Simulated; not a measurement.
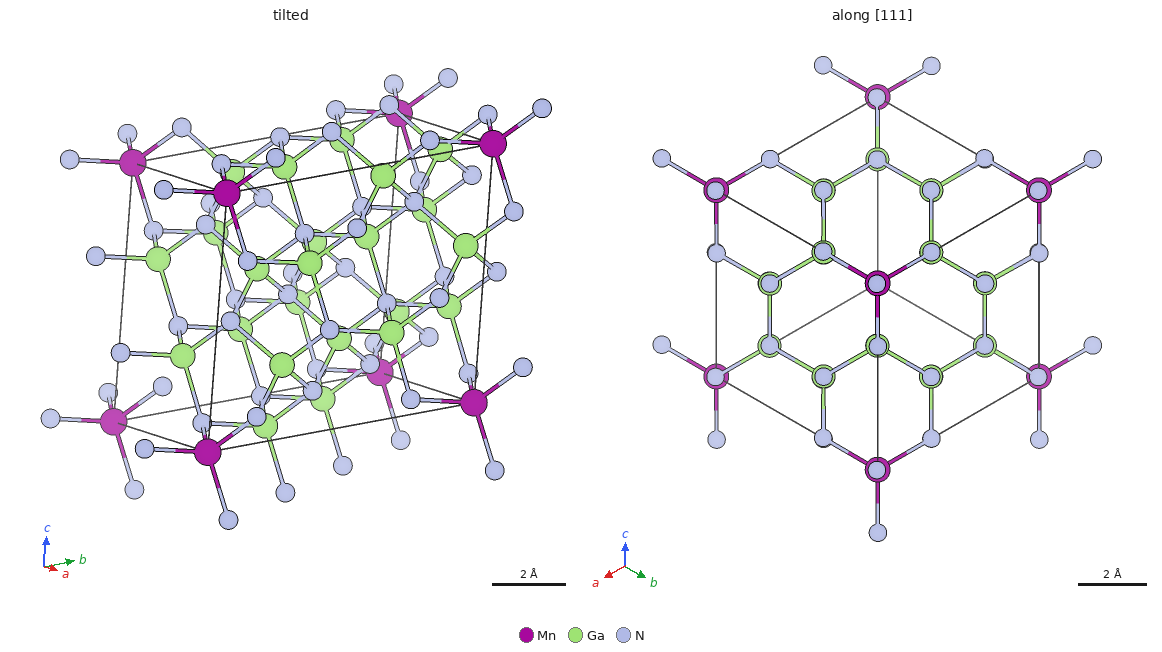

The crystal in a ball-and-stick representation, seen slightly off an axis and along [111]. The simulation cell is outlined; an atom on or near a face, edge or corner is repeated at each equivalent position. Some neighbours outside the box are added.

- The stoichiometry is MnGa$_{17}$N$_{18}$.
- Content of the cell: 1 Mn, 17 Ga, 18 N (Z = 1).
- The coordination shell of Mn holds four N in a tetrahedral arrangement at about 2.0 Å. Each Ga has four N in a tetrahedral arrangement at about 1.9 Å.
- The bonds build a three-dimensional framework.

Its origin is a structure listed in the Materials Project, repeated into a supercell with a point defect put in. The atoms were relaxed in a fixed cell with DFT r2SCAN, scalar-relativistic, plane waves, PAW.

Timing: the r2SCAN relaxation behind this (36 atoms in its input) took 2.8 min of wall time on 8 threads of Intel Xeon at 2.5 GHz (Skylake/Cascade Lake), with a peak memory of 4.3 GiB. The host was shared, and the program was a development build.
